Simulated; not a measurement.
# CuS (F-43m): heat capacity C_V against temperature, fitted and tested on a withheld row

System: CuS (F-43m), 1 Cu and 1 S in the cell. Cell as run: a = 3.586, b = 3.586, c = 3.586 Å, angles 60.0, 60.0, 60.0°, 2 atoms. From the study “Lattice dynamics of CuS (F-43m)”.

Method: DFT PBEsol+D3(BJ), scalar-relativistic, plane waves, PAW. Settings shared by all rows: cutoff 420 eV, 12×12×12 k-mesh, 4×4×4 q-mesh, Methfessel-Paxton occupations, smearing width 0.15 eV. The phonon runs are without spin polarisation, although the cell has an odd electron count. These are harmonic frequencies at zero temperature: anharmonic shifts, linewidths and thermal expansion are left out.

Harmonic thermodynamic functions per atom, from the density of states. Interpolated from a 4×4×4 q mesh.

Computed values, one withheld:

```
temperature (K)  heat capacity C_V (J/mol-atom/K)
              0                              0.00
             50                              6.52
            100                             12.53
            200                             19.72
            300                                 ?
            400                             23.39
            500                             23.93
            600                             24.23
            700                             24.41
            800                             24.54
            900                             24.62
           1000                             24.68
```

**Question.** Choose a law, fit it, and give the withheld heat capacity C_V (temperature = 300 K).

**Law.** At high temperature the harmonic heat capacity approaches 3R as C_V = 3R (1 − Θ²/20T² + b/T⁴), a parabola in 1/T², with Θ the second-moment Debye temperature. Only rows above 0.85 × 3R are used. In symbols, C_V = c0 + c1 w + c2 w², w = 10⁴/T², with heat capacity C_V in J/mol-atom/K.

**Fit.** Least squares on 7 rows gives c0 = 24.9396, c1 = -26.1564 and c2 = 21.9123.

```
temperature (K)         w  computed     fit  computed − fit
            400    0.0625     23.39  23.390           0.000
            500      0.04     23.93  23.928           0.002
            600  0.027778     24.23  24.230           0.000
            700  0.020408     24.41  24.415          -0.005
            800  0.015625     24.54  24.536           0.004
            900  0.012346     24.62  24.620           0.000
           1000      0.01     24.68  24.680           0.000
```

The intercept, 24.94, stands against 3R = 24.94 J/(mol K). From the linear term, Θ = √(−20 × 10⁴ c1 / c0) = 458 K.

**Prediction.** At temperature = 300 K, w = 0.11111, so the law predicts 22.304 J/mol-atom/K. The computed value is 22.31 J/mol-atom/K, within one unit of its last digit of the prediction. The row lies beyond the fitted rows, so this is an extrapolation. The miss is of the size of the rounding of the printed values.

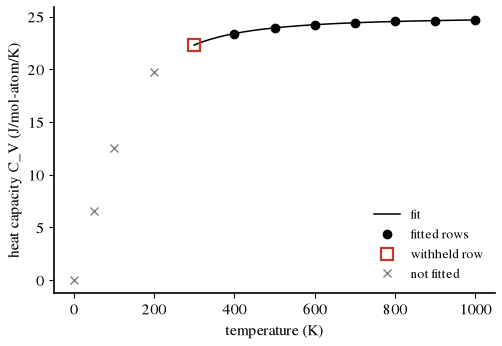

The rows, the fitted law and the withheld row.

Cost of the run (DFPT phonons, PBEsol+D3(BJ), CuS, 2 atoms, k-mesh 12×12×12, cutoff 420 eV, q-mesh 4×4×4): 3.3 min of wall time on 4 threads of Arm Neoverse V1, shared host.

[Logs are printed without paths, hosts, clocks, repeated set-up lines and the standing remarks that a program may print on its own settings, such as how far it seeks lower states.]

[Hosts, paths, dates, database ids (printed as entryN), source tags and the programs' standing remarks are cut or masked in the printed files.]
